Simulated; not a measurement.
Single-point calculation, with input and output: H4Se2

- system: H4Se2, SMILES [SeH2].[SeH2]
- method: RKS B3LYP-D4/6-31G

The geometry is a complex of two molecules. The geometry comes from this level: PBE0-D4/def2-TZVP.

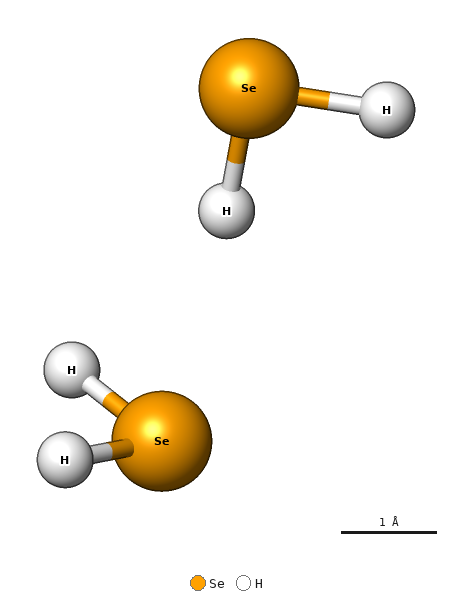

**Figure 1.** The structure (ball-and-stick view, seen at an oblique angle). Bond lengths as drawn: H–Se 1.47 Å.

Input file
```yaml
crystal:
  periodic: [false, false, false]
  atoms:
    - {symbol: Se, position_ang: [0.251506, -0.678968, -2.233815]}
    - {symbol: H, position_ang: [-0.481666, 0.442400, -2.830850]}
    - {symbol: H, position_ang: [0.039005, -0.140813, -0.878500]}
    - {symbol: Se, position_ang: [-0.271478, 0.693469, 1.798983]}
    - {symbol: H, position_ang: [-0.677918, -0.678498, 2.123211]}
    - {symbol: H, position_ang: [1.140551, 0.362509, 2.020871]}
basis:
  gaussian: {orbitals: 6-31G}
hamiltonian: {xc: {name: B3LYP}, dispersion: d4}
```

Run on 4 threads of Intel Xeon, 15 GiB of memory available, shared host.

Launched with:
```bash
dft run in.yaml --threads 4 --pin off --events-out ev --progress --plain --max-ram 9574MiB
```

What the program printed
```
Functional definition: B3LYP
  name "B3LYP"
  cite "Stephens, Devlin, Chabalowski & Frisch, J. Phys. Chem. 98, 11623 (1994) doi:10.1021/j100096a001"
  cite "Becke, Phys. Rev. A 38, 3098 (1988) doi:10.1103/PhysRevA.38.3098"
  cite "Lee, Yang & Parr, Phys. Rev. B 37, 785 (1988) doi:10.1103/PhysRevB.37.785"
  cite "Vosko, Wilk & Nusair, Can. J. Phys. 58, 1200 (1980) doi:10.1139/p80-159"
  parameter a0 = 0.2
  parameter ax = 0.72
  parameter ac = 0.81
  exchange = (1 - a0 - ax)*slater_x + ax*b88_x + a0*exact_x
  correlation = (1 - ac)*vwn_rpa_c + ac*lyp_c
629 factors; integrals over basis functions are off by at most 5.4e-4 eV
mean field evaluation 1: about -130745.2847 eV, gradient 1.1e1 eV
mean field evaluation 2: about -130745.4231 eV, gradient 9.5e0 eV
mean field evaluation 4: about -130745.7302 eV, gradient 1.2e-1 eV
mean field evaluation 8: about -130745.7324 eV, gradient 5.7e-3 eV
mean field -130745.73242328 eV, -4804.8170439149 hartree, gradient 2.3e-5 eV, S^2 0.000000; 0 other end points of the search recorded, 0 dependent functions left out
reference -130745.73266351 eV, -4804.8170527433 hartree; 36, 36 occupied and 30, 30 virtual orbitals, 629 factors
Total energy: -130745.84954631 eV, -4804.8213481070 hartree
```

Results in brief

```tsv
quantity	value
outcome	converged
total energy	−130745.8495 eV
mean-field energy	−130745.7327 eV
dispersion energy	−0.1169 eV
SCF solution under orbital rotations	stable
peak memory	0.41 GiB
```

Timing: the B3LYP-D4/6-31G run behind this (6 atoms in its input) took 0.45 s of wall time on 4 threads of Intel Xeon 6975P-C. The machine was shared, and the program was a development build.
